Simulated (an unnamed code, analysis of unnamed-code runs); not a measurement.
# Al_Sr in SrAl2S4 (Cccm), charge 0

Wanted: the geometry of Al_Sr at charge 0 in SrAl2S4 (Cccm), and the states that it brings. We take a cell of 56 host atoms with 1 Sr taken out and 1 Al put in.

Main program and level: unnamed code; plane-wave PAW DFT, PBEsol; relaxation and single points of a defect supercell.

## Step 1: The structure

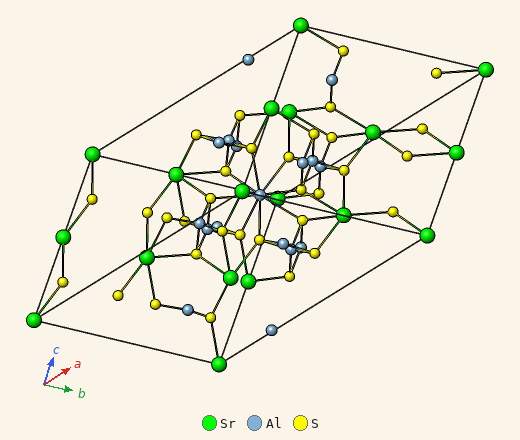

The starting structure, seen from a free direction (strontium green, aluminium light blue, sulfur yellow). Bonds to atoms that aren't drawn are left out. Some periodic images of atoms are drawn too.

The cell holds 56 atoms: 7 Sr, 17 Al and 32 S. Its edges and angles: a = 14.695 Å, b = 11.978 Å, c = 11.937 Å, α = 75.8°, β = 52.2°, γ = 52.0°. It derives from SrAl2S4 (space group Cccm). Nearest the centre at fractional (0.875, 0.375, 0.125): Al3 at 0.00 Å, S31 at 3.07 Å, S27 at 3.07 Å, S35 at 3.07 Å, S38 at 3.07 Å, S47 at 3.11 Å, S43 at 3.11 Å, S44 at 3.11 Å.

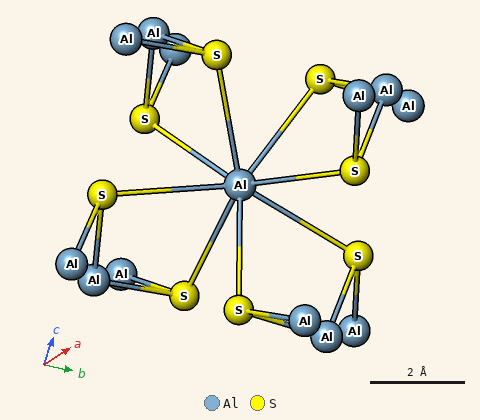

The atoms within 5 Å of the centre.

Known beforehand: the electronic dielectric constant, (5.15, 4.65, 4.64), and the static one, (9.32, 8.46, 7.92), from a response run on this crystal (DFPT, PBEsol) at that run's own cell.

The cell's shortest repeat is 11.8 Å.

The total moment is held at 1 μB.

## Step 2: Geometry, PBEsol

Random displacements of about 0.05 Å break the site symmetry at the start, so that the relaxation can reach a distorted minimum if there is one. Forces are taken at the zone centre alone. The electron count is odd, so at least one spin is unpaired; this run locks the moment at 1 μB.

q0_M1.relax_smeared/input.yaml

```yaml
crystal:
  lattice:
    - [0.0, 10.36681709, 10.41477452]
    - [5.91708563, 0.0, 10.41477452]
    - [5.91708563, 10.36681709, 0.0]
  atoms:
    - { symbol: Sr, position: [0.375, 0.875, 0.125] }
    - { symbol: Sr, position: [0.375, 0.875, 0.625] }
    - { symbol: Sr, position: [0.875, 0.375, 0.125] }
    - { symbol: Sr, position: [0.875, 0.375, 0.625] }
    - { symbol: Sr, position: [0.125, 0.625, 0.375] }
    - { symbol: Sr, position: [0.125, 0.625, 0.875] }
    - { symbol: Sr, position: [0.625, 0.125, 0.375] }
    - { symbol: Sr, position: [0.625, 0.125, 0.875] }
    - { symbol: Al, position: [0.11860939, 0.88139061, 0.11981368] }
    - { symbol: Al, position: [0.11860939, 0.88139061, 0.61981368] }
    - { symbol: Al, position: [0.61860939, 0.38139061, 0.11981368] }
    - { symbol: Al, position: [0.61860939, 0.38139061, 0.61981368] }
    - { symbol: Al, position: [0.38139061, 0.61860939, 0.38018632] }
    - { symbol: Al, position: [0.38139061, 0.61860939, 0.88018632] }
    - { symbol: Al, position: [0.88139061, 0.11860939, 0.38018632] }
    - { symbol: Al, position: [0.88139061, 0.11860939, 0.88018632] }
    - { symbol: Al, position: [0.36981368, 0.13018632, 0.36860939] }
    - { symbol: Al, position: [0.36981368, 0.13018632, 0.86860939] }
    - { symbol: Al, position: [0.86981368, 0.63018632, 0.36860939] }
    - { symbol: Al, position: [0.86981368, 0.63018632, 0.86860939] }
    - { symbol: Al, position: [0.13018632, 0.36981368, 0.13139061] }
    - { symbol: Al, position: [0.13018632, 0.36981368, 0.63139061] }
    - { symbol: Al, position: [0.63018632, 0.86981368, 0.13139061] }
    - { symbol: Al, position: [0.63018632, 0.86981368, 0.63139061] }
    - { symbol: S, position: [0.32363615, 0.67636385, 0.09106717] }
    - { symbol: S, position: [0.32363615, 0.67636385, 0.59106717] }
    - { symbol: S, position: [0.82363615, 0.17636385, 0.09106717] }
    - { symbol: S, position: [0.82363615, 0.17636385, 0.59106717] }
    - { symbol: S, position: [0.17636385, 0.82363615, 0.40893283] }
    - { symbol: S, position: [0.17636385, 0.82363615, 0.90893283] }
    - { symbol: S, position: [0.67636385, 0.32363615, 0.40893283] }
    - { symbol: S, position: [0.67636385, 0.32363615, 0.90893283] }
    - { symbol: S, position: [0.34106717, 0.15893283, 0.07363615] }
    - { symbol: S, position: [0.34106717, 0.15893283, 0.57363615] }
    - { symbol: S, position: [0.84106717, 0.65893283, 0.07363615] }
    - { symbol: S, position: [0.84106717, 0.65893283, 0.57363615] }
    - { symbol: S, position: [0.15893283, 0.34106717, 0.42636385] }
    - { symbol: S, position: [0.15893283, 0.34106717, 0.92636385] }
    - { symbol: S, position: [0.65893283, 0.84106717, 0.42636385] }
    - { symbol: S, position: [0.65893283, 0.84106717, 0.92636385] }
    - { symbol: S, position: [0.41743096, 0.91743096, 0.33256904] }
    - { symbol: S, position: [0.41743096, 0.91743096, 0.83256904] }
    - { symbol: S, position: [0.91743096, 0.41743096, 0.33256904] }
    - { symbol: S, position: [0.91743096, 0.41743096, 0.83256904] }
    - { symbol: S, position: [0.08256904, 0.08256904, 0.16743096] }
    - { symbol: S, position: [0.08256904, 0.08256904, 0.66743096] }
    - { symbol: S, position: [0.58256904, 0.58256904, 0.16743096] }
    - { symbol: S, position: [0.58256904, 0.58256904, 0.66743096] }
    - { symbol: S, position: [0.08256904, 0.58256904, 0.16743096] }
    - { symbol: S, position: [0.08256904, 0.58256904, 0.66743096] }
    - { symbol: S, position: [0.58256904, 0.08256904, 0.16743096] }
    - { symbol: S, position: [0.58256904, 0.08256904, 0.66743096] }
    - { symbol: S, position: [0.41743096, 0.41743096, 0.33256904] }
    - { symbol: S, position: [0.41743096, 0.41743096, 0.83256904] }
    - { symbol: S, position: [0.91743096, 0.91743096, 0.33256904] }
    - { symbol: S, position: [0.91743096, 0.91743096, 0.83256904] }
  supercell: [1, 1, 1]
  defects: [{ substitution: { at: 2, symbol: Al } }]
basis:
  ecutwfc: 420
  xc_grid: 2
hamiltonian:
  xc: pbesol
kpoints:
  mp_grid: { grid: [1, 1, 1] }
magnetization:
  spin_polarized: true
  initial_magnetization: 1
  spin_locking: { lock_magnetization: hard }
scf:
  occupations: { method: fermi_dirac, width: 0.01 }
  max_iter: 100
output:
  forces: true
  charged_corrections: { epsilon: [5.15, 4.65, 4.64], static_epsilon: [9.32, 8.46, 7.92] }
relax:
  f_tol: 0.01
  max_steps: 80
  random_displacement: { amplitude: 0.05, seed: 5271 }
checkpoint:
  write: "../q0_M1.relax_smeared.run"
  compress: false
  write_wavefunctions: true
  write_every: 100000
```

Launch:

```
$ dft run input.yaml --threads 4 --pin off --max-ram 7536MiB --backend cpu --events-out ev --progress --plain --runs-dir out
```

Numbers of over 12 decimals in the logs are rounded to 6 here.

The program printed:

```text
[... repeated set-up lines and file paths are left out, and long positions are rounded to six places ...]
Engine: dft, aarch64-unknown-linux-gnu
Pseudopotentials: kind: paw
Pseudopotential: Sr, paw, valence charge 10, recommended cutoff 420 eV (normal), Sr.paw
Pseudopotential: Al, paw, valence charge 3, recommended cutoff 420 eV (normal), Al.paw
Pseudopotential: S, paw, valence charge 6, recommended cutoff 420 eV (normal), S.paw
Functional definition: PBEsol
  exchange = pbesol_x
  correlation = pbesol_c
Crystal: 56 atoms, lattice volume = 1277.713 Å³
Basis set: ecut = 420 eV, 24919 PW (Γ), exchange–correlation on 200×162×160 points (8 copies of the dense FFT grid, shifted against one another)
Bands: 213, of which v1, the nominal top of the filled ones, is band 157 counted from 1 (156 counted from 0)
Symmetry: 1 space group operations
k-points: 1
Non-local potential: Sr, projectors of the file, l = 0: 3, l = 1: 2, l = 2: 2
Non-local potential: Al, projectors of the file, l = 0: 2, l = 1: 2, l = 2: 1
Non-local potential: S, projectors of the file, l = 0: 2, l = 1: 2, l = 2: 2
PAW form: soft (Blöchl's): semilocal exchange-correlation on the pseudo side does not see the compensation charge
PAW frozen core: Sr, regenerated for the run's functional, and the local potential with it (the file was generated under x = pbe(κ = 0.804, μ = 0.219515), c = pbe(β = 0.066725))
PAW frozen core: Al, regenerated for the run's functional, and the local potential with it (the file was generated under x = pbe(κ = 0.804, μ = 0.219515), c = pbe(β = 0.066725))
PAW frozen core: S, regenerated for the run's functional, and the local potential with it (the file was generated under x = pbe(κ = 0.804, μ = 0.219515), c = pbe(β = 0.066725))
PAW one-centre angular grid: Sr, 110 points (default); XC on 64 Gauss nodes
PAW one-centre angular grid: Al, 110 points (default); XC on 64 Gauss nodes
PAW one-centre angular grid: S, 110 points (default); XC on 64 Gauss nodes
Initial density: superposition of atomic densities (chi_scale 0.1, normalization cell, long waves kept (reshape's long-wave potential 0.20 eV rms))
Starting moments: Σ|m| = 1 μB on 56 of 56 sites
Initial wavefunctions: pseudopotential atomic-orbital guess
Functional: x = pbesol(κ = 0.804, μ = 0.123457), c = pbesol(β = 0.046)
SCF iter   1: F=—  HF=-61768.682131 eV  |F-HF|=—  |Δ(HF+E_count)|=         —  Δρ=1.93e-2 (↑1.84e-2 ↓1.93e-2)  dr2=3.91e1  dr2_m=3.87e-2  M=1.000 μB ∫|m|=1.010 μB  β_m=0.30  ethr=3.10e-3  ⟨swp⟩=9.0  Hψ=2496  notcnv=0  defer=49
preconditioner: auto → Resta (q_TF=auto, 2.158 Å⁻¹)  ε∞=4.3  [insulator: Δε(μ)=0.956 eV  Ē_g=9.200 eV  σ=0.010 eV  W_gap=1.00  n_scr=192 (ndim 8)  ℏωp=16.7 eV  f_vac=0.001  D(μ)=0.00/eV (n_scr^D=0)  ε∞_Penn≈4.3]
spin=Collinear: Resta preconditioning applied to the charge; magnetization (m = ρ↑ − ρ↓) channel mixes plain (no charge-response kernel on spin).
SCF iter   2: F=—  HF=-61761.874900 eV  |F-HF|=—  |Δ(HF+E_count)|=    6.81e0  Δρ=1.36e-2 (↑1.31e-2 ↓1.36e-2)  dr2=1.84e1  dr2_m=2.08e-2  M=1.000 μB ∫|m|=1.013 μB  β_m=0.63  ethr=3.10e-3  ⟨swp⟩=4.0  Hψ=814  notcnv=0  defer=100
SCF iter   3: F=—  HF=-61755.670392 eV  |F-HF|=—  |Δ(HF+E_count)|=    6.20e0  Δρ=2.57e-3 (↑2.55e-3 ↓2.57e-3)  dr2=4.57e-1  dr2_m=1.61e-4  M=1.000 μB ∫|m|=1.047 μB  β_m=0.78  ethr=3.10e-3  ⟨swp⟩=5.0  Hψ=743  notcnv=0  defer=103
SCF iter   4: F=—  HF=-61755.649988 eV  |F-HF|=—  |Δ(HF+E_count)|=   2.04e-2  Δρ=7.23e-4 (↑7.23e-4 ↓7.12e-4)  dr2=4.87e-2  dr2_m=1.18e-5  M=1.000 μB ∫|m|=1.051 μB  β_m=0.83  ethr=1.46e-4  ⟨swp⟩=6.0  Hψ=665  notcnv=0  defer=100
SCF iter   5: F=—  HF=-61755.666314 eV  |F-HF|=—  |Δ(HF+E_count)|=   1.63e-2  Δρ=2.07e-4 (↑2.06e-4 ↓2.07e-4)  dr2=5.32e-3  dr2_m=2.36e-6  M=1.000 μB ∫|m|=1.049 μB  β_m=0.91  ethr=1.56e-5  ⟨swp⟩=4.0  Hψ=596  notcnv=0  defer=100
SCF iter   6: F=—  HF=-61755.674548 eV  |F-HF|=—  |Δ(HF+E_count)|=   8.23e-3  Δρ=7.71e-5 (↑7.71e-5 ↓7.66e-5)  dr2=8.24e-4  dr2_m=2.27e-7  M=1.000 μB ∫|m|=1.050 μB  β_m=0.96  ethr=1.70e-6  ⟨swp⟩=4.0  Hψ=593  notcnv=0  defer=100
SCF iter   7: F=—  HF=-61755.677560 eV  |F-HF|=—  |Δ(HF+E_count)|=   3.01e-3  Δρ=2.73e-5 (↑2.73e-5 ↓2.73e-5)  dr2=8.95e-5  dr2_m=9.39e-8  M=1.000 μB ∫|m|=1.049 μB  β_m=0.98  ethr=2.63e-7  ⟨swp⟩=3.0  Hψ=687  notcnv=0  defer=100
SCF iter   8: F=—  HF=-61755.677754 eV  |F-HF|=—  |Δ(HF+E_count)|=   1.94e-4  Δρ=9.81e-6 (↑9.68e-6 ↓9.81e-6)  dr2=8.71e-6  dr2_m=7.39e-9  M=1.000 μB ∫|m|=1.049 μB  β_m=0.99  ethr=2.86e-8  ⟨swp⟩=2.0  Hψ=595  notcnv=0  defer=100
SCF iter   9: F=-61755.677768 eV  HF=-61755.677768 eV  |F-HF|=5.33e-8  |Δ(HF+E_count)|=   1.40e-5  Δρ=2.92e-6 (↑2.90e-6 ↓2.92e-6)  dr2=7.69e-7  dr2_m=8.19e-10  M=1.000 μB ∫|m|=1.049 μB  ethr=7.99e-10  ⟨swp⟩=4.0  Hψ=1358  notcnv=0
SCF 1 converged in 9 iterations: F = -61755.677768 eV  dr2 = 7.69e-7
  greatest PAW one-centre occupation: 0.986 electrons in one spin orbital (limit 2), on the Sr atom at site 3 (counted from 0), in its partial waves of l = 0
relax step   1: F+E_penalty+E_count = -61755.67776826 eV  Δ(F+E_penalty+E_count) = +0.000e0 eV  max|allowed force component| = 1.096e0 eV/Å  Δτ_max = 0.0000 Å  (9 SCF iters, dr2 threshold 2.50e-6 eV, accepted)
[... the SCF cycles and remarks between the steps are left out from here to the last step ...]
relax step   2: F+E_penalty+E_count = -61756.25261093 eV  Δ(F+E_penalty+E_count) = -5.748e-1 eV  max|allowed force component| = 3.962e-1 eV/Å  Δτ_max = 0.1763 Å  (6 SCF iters, dr2 threshold 7.51e-5 eV, accepted)
relax step   3: F+E_penalty+E_count = -61756.45975526 eV  Δ(F+E_penalty+E_count) = -2.071e-1 eV  max|allowed force component| = 1.269e-1 eV/Å  Δτ_max = 0.2000 Å  (7 SCF iters, dr2 threshold 9.81e-6 eV, accepted)
relax step   4: F+E_penalty+E_count = -61756.52096032 eV  Δ(F+E_penalty+E_count) = -6.121e-2 eV  max|allowed force component| = 1.228e-1 eV/Å  Δτ_max = 0.2000 Å  (7 SCF iters, dr2 threshold 1.65e-6 eV, accepted)
relax step   5: F+E_penalty+E_count = -61756.54122629 eV  Δ(F+E_penalty+E_count) = -2.027e-2 eV  max|allowed force component| = 1.986e-1 eV/Å  Δτ_max = 0.1957 Å  (7 SCF iters, dr2 threshold 1.55e-6 eV, accepted)
relax step   6: F+E_penalty+E_count = -61756.57379580 eV  Δ(F+E_penalty+E_count) = -3.257e-2 eV  max|allowed force component| = 6.597e-2 eV/Å  Δτ_max = 0.2000 Å  (6 SCF iters, dr2 threshold 3.70e-5 eV, accepted)
relax step   7: F+E_penalty+E_count = -61756.57988964 eV  Δ(F+E_penalty+E_count) = -6.094e-3 eV  max|allowed force component| = 2.073e-2 eV/Å  Δτ_max = 0.0446 Å  (7 SCF iters, dr2 threshold 4.80e-7 eV, accepted)
relax step   8: F+E_penalty+E_count = -61756.58051557 eV  Δ(F+E_penalty+E_count) = -6.259e-4 eV  max|allowed force component| = 1.121e-2 eV/Å  Δτ_max = 0.0115 Å  (6 SCF iters, accepted)
SCF iter   1: F=—  HF=-61756.579552 eV  |F-HF|=—  |Δ(HF+E_count)|=         —  Δρ=5.26e-5 (↑5.11e-5 ↓5.26e-5)  dr2=2.22e-4  dr2_m=3.30e-7  M=1.000 μB ∫|m|=1.056 μB  β_m=0.30  ethr=4.33e-7  ⟨swp⟩=5.0  Hψ=1182  notcnv=0  defer=103
SCF iter   2: F=—  HF=-61756.579476 eV  |F-HF|=—  |Δ(HF+E_count)|=   7.61e-5  Δρ=3.56e-5 (↑3.52e-5 ↓3.56e-5)  dr2=9.29e-5  dr2_m=1.69e-7  M=1.000 μB ∫|m|=1.056 μB  β_m=0.57  ethr=7.10e-8  ⟨swp⟩=1.5  Hψ=491  notcnv=0  defer=103
SCF iter   3: F=—  HF=-61756.580586 eV  |F-HF|=—  |Δ(HF+E_count)|=   1.11e-3  Δρ=6.90e-6 (↑6.90e-6 ↓6.82e-6)  dr2=2.38e-6  dr2_m=1.22e-8  M=1.000 μB ∫|m|=1.056 μB  β_m=0.70  ethr=2.97e-8  ⟨swp⟩=2.0  Hψ=622  notcnv=0  defer=103
SCF iter   4: F=—  HF=-61756.580586 eV  |F-HF|=—  |Δ(HF+E_count)|=   9.54e-8  Δρ=1.62e-6 (↑1.62e-6 ↓1.53e-6)  dr2=1.49e-7  dr2_m=9.36e-10  M=1.000 μB ∫|m|=1.056 μB  β_m=0.74  ethr=7.60e-10  ⟨swp⟩=2.0  Hψ=628  notcnv=0  defer=103
SCF iter   5: F=-61756.580586 eV  HF=-61756.580586 eV  |F-HF|=7.81e-9  |Δ(HF+E_count)|=   3.42e-8  Δρ=4.70e-7 (↑4.70e-7 ↓4.62e-7)  dr2=1.21e-8  dr2_m=1.08e-10  M=1.000 μB ∫|m|=1.056 μB  ethr=3.19e-11  ⟨swp⟩=4.0  Hψ=1099  notcnv=0
SCF 9 converged in 5 iterations: F = -61756.580586 eV  dr2 = 1.21e-8
relax step   9: F+E_penalty+E_count = -61756.58058574 eV  Δ(F+E_penalty+E_count) = -7.017e-5 eV  max|allowed force component| = 3.552e-3 eV/Å  Δτ_max = 0.0048 Å  (5 SCF iters, accepted)
NSCF: frozen V_eff on 1 k-points
the band table was solved once a step of the walk had ended and its energy, with any forces and stress, was formed, with the checks that follow a solve (2201 applications of the Hamiltonian). They found nothing against the state; [...]
SCF converged after 5 iterations
Magnetization: 1.0000 μB (157.0000 up, 156.0000 down)
Absolute magnetization: 1.0566 μB (∫|ρ↑−ρ↓|, with the PAW one-centre terms)
Spin contamination: 0.0028 ħ² per cell (⟨S²⟩ above its minimum at these occupations)
Per-site moments (μB) at R_I (Å): [(0.00212846, 1.247611), (0.000384144, 1.263548), (0.298461, 1.077200), [... 53 left out ...]
Free energy (F): -61756.580586 eV
Harris-Foulkes:  -61756.580586 eV  (|F-HF|=7.81e-9)
Internal energy: -61756.580586 eV  (E = F + TS)
E sigma→0 (E₀):  -61756.580586 eV
Fermi energy:    5.954697 (↑ 6.633780, ↓ 5.315710) eV
--- Per-component energies (eV) ---
  E_band       = -910.251625
  E_kinetic    = 5553.702329
  E_local      = -9759.392185  (includes V_loc(G=0)·N_el)
  E_nonlocal   = 2509.189138
  E_hartree    = 2872.271310
  E_xc         = -4964.608113
  E_vxc        = -4444.673542  (∫ρ·V_xc dr)
  E_paw        = -44936.958893  (= ΣΔE_a)
  E_vpaw       = -513.620461  (= ΣTr[D̂ρ^β])
  E_aug_tail   = 0.000000  (compensation charges beyond the density's cutoff)
  E_ewald      = -13034.032345
  E_core_change = 3.248173  (= ΣΔE_core)
  E_smearing   = -0.000000  (= −TS)
  E_closure    = -0.000000  (closes the sum)
  Σ components = -61756.580586   (vs F -61756.580586, Δ=0.00e0)
--- Forces (eV/Å), atoms counted from 1 ---
  atom   1  Sr    -0.00150321    -0.00355169    -0.00081183
  atom   2  Sr    -0.00077077     0.00110788    -0.00093117
  atom   3  Al     0.00020874     0.00131734    -0.00165132
  [... 17 atoms left out ...]
  atom  21  Al     0.00044672    -0.00054963    -0.00009444
  [... 5 atoms left out ...]
  atom  27  S      0.00058346    -0.00045278    -0.00003319
  [... 3 atoms left out ...]
  atom  31  S     -0.00041918     0.00051812    -0.00064397
  [... 3 atoms left out ...]
  atom  35  S      0.00080614    -0.00128721     0.00033140
  [... 2 atoms left out ...]
  atom  38  S      0.00012486    -0.00011876     0.00108975
  [... 4 atoms left out ...]
  atom  43  S      0.00060540     0.00057828     0.00024930
  atom  44  S      0.00002877    -0.00077175     0.00176202
  atom  45  S     -0.00026437     0.00168926     0.00160951
  [... 1 atom left out ...]
  atom  47  S      0.00165288    -0.00039440    -0.00084550
  [... 9 atoms left out ...]
  max |Σ_I F_I| component: 4.42e-5 eV/Å
--- Band table (eV) ---
  k-point 0 ↑: bands = ["-29.3165", "-29.3097", "-29.2628", "-29.2624", [... 205 left out ...] "10.5166", "10.5822", "10.5916", "10.6123"]
  k-point 0 ↓: bands = ["-29.3165", "-29.3096", "-29.2622", "-29.2618", [... 205 left out ...] "10.5346", "10.6026", "10.6104", "10.6388"]
--- Relaxed structure (9 steps of the walk, 9 accepted, 0 SCFs on fresh bases) ---
  F+E_penalty+E_count = -61756.58058574 eV   max|allowed force component| = 3.552e-3 eV/Å
  atoms:
    - { symbol: Sr, position: [0.378103, 0.873019, 0.122975] }
    - { symbol: Sr, position: [0.382606, 0.867854, 0.616914] }
    - { symbol: Al, position: [0.934886, 0.315623, 0.064538] }
    [... 17 atoms left out ...]
    - { symbol: Al, position: [0.121860, 0.366603, 0.139862] }
    [... 5 atoms left out ...]
    - { symbol: S, position: [0.833532, 0.188008, 0.082850] }
    [... 3 atoms left out ...]
    - { symbol: S, position: [0.667697, 0.332879, 0.409040] }
    [... 3 atoms left out ...]
    - { symbol: S, position: [0.840320, 0.659938, 0.081892] }
    [... 2 atoms left out ...]
    - { symbol: S, position: [0.145559, 0.333812, 0.937048] }
    [... 4 atoms left out ...]
    - { symbol: S, position: [0.911561, 0.416792, 0.340726] }
    - { symbol: S, position: [0.926270, 0.404894, 0.846288] }
    - { symbol: S, position: [0.072444, 0.097280, 0.153910] }
    [... 1 atom left out ...]
    - { symbol: S, position: [0.580873, 0.591648, 0.165881] }
    [... 9 atoms left out ...]
```

Wall time 90 s (4 threads of Arm Neoverse V2, shared host); peak memory 2 GiB.

The steps of the relaxation:

```csv
step,energy less that of the first step (eV),largest force component (eV/Å)
1,0.0000,1.0961
2,-0.5748,0.3962
3,-0.7820,0.1269
4,-0.8432,0.1228
5,-0.8635,0.1986
6,-0.8960,0.0660
7,-0.9021,0.0207
8,-0.9027,0.0112
9,-0.9028,0.0036
```

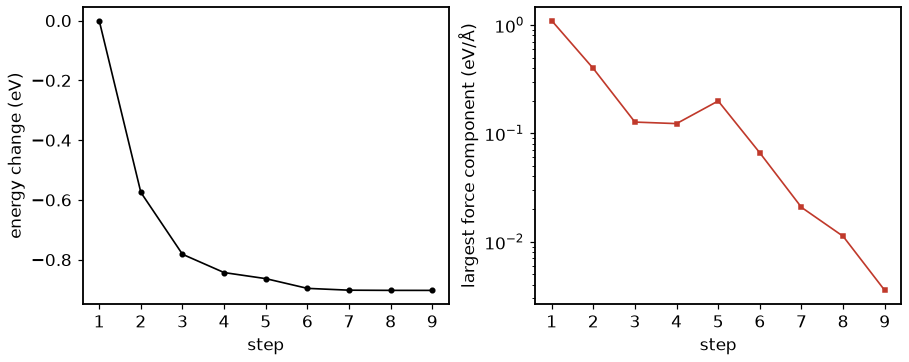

Energy and largest force along the relaxation.

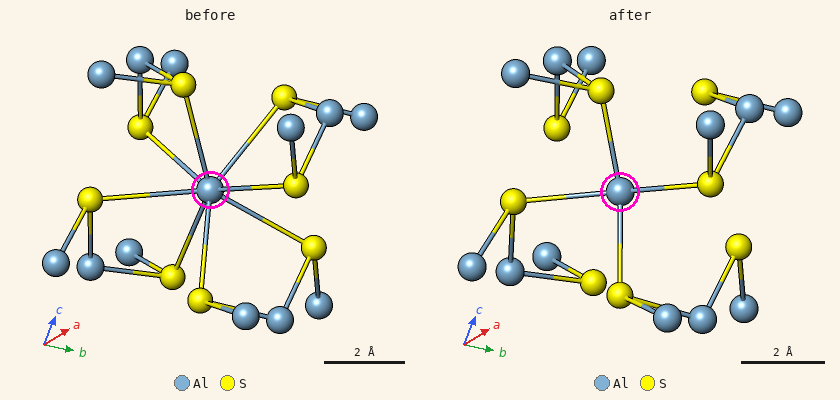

Before and after: the atoms that start within 5 Å of the centre. Al3, which moves most, is ringed if it is among them.

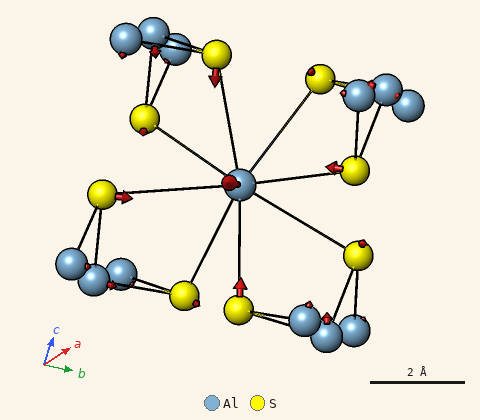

Displacements in the relaxation from the typed sites near the centre, exaggerated, the mean shift taken out; the longest in the cell stands for 0.71 Å.

The atoms that moved most (Å, from the sites as typed, ahead of the random displacement, the mean shift of all atoms taken out):

| atom | dx | dy | dz | length |
| --- | --- | --- | --- | --- |
| Al3 | -0.707 | -0.001 | 0.001 | 0.707 |
| S45 | 0.009 | -0.240 | 0.043 | 0.244 |
| S44 | 0.009 | 0.239 | -0.043 | 0.243 |
| S27 | 0.022 | 0.023 | 0.220 | 0.222 |
| S38 | 0.022 | -0.023 | -0.219 | 0.222 |
| Al15 | 0.050 | -0.139 | 0.041 | 0.153 |
| Al20 | 0.050 | 0.138 | -0.041 | 0.152 |
| Al21 | 0.033 | 0.007 | -0.125 | 0.129 |

The largest force component ends at 0.0036 eV/Å, within the tolerance of 0.01 eV/Å. The energy fell by 0.90 eV, counted from the randomly displaced start.

Neighbours of Al3 at the end:

| atom | distance (Å) |
| --- | --- |
| S44 | 2.611 |
| S45 | 2.612 |
| S38 | 2.616 |
| S27 | 2.616 |
| S35 | 3.462 |
| S31 | 3.464 |
| S47 | 3.536 |
| S43 | 3.538 |

(Continued in part 2 of 2.)

[Logs are printed without paths, hosts, clocks, repeated set-up lines and the standing remarks that a program may print on its own settings, such as how far it seeks lower states.]

[Hosts, paths, dates, database ids (printed as entryN), source tags and the programs' standing remarks are cut or masked in the printed files.]

[A defect's name tells the site on which it was built; relaxed atoms can leave that site.]

[For some hosts the program warned that the k-mesh of the response run may be too coarse for force constants and the static dielectric constant; such warnings are not shown here.]
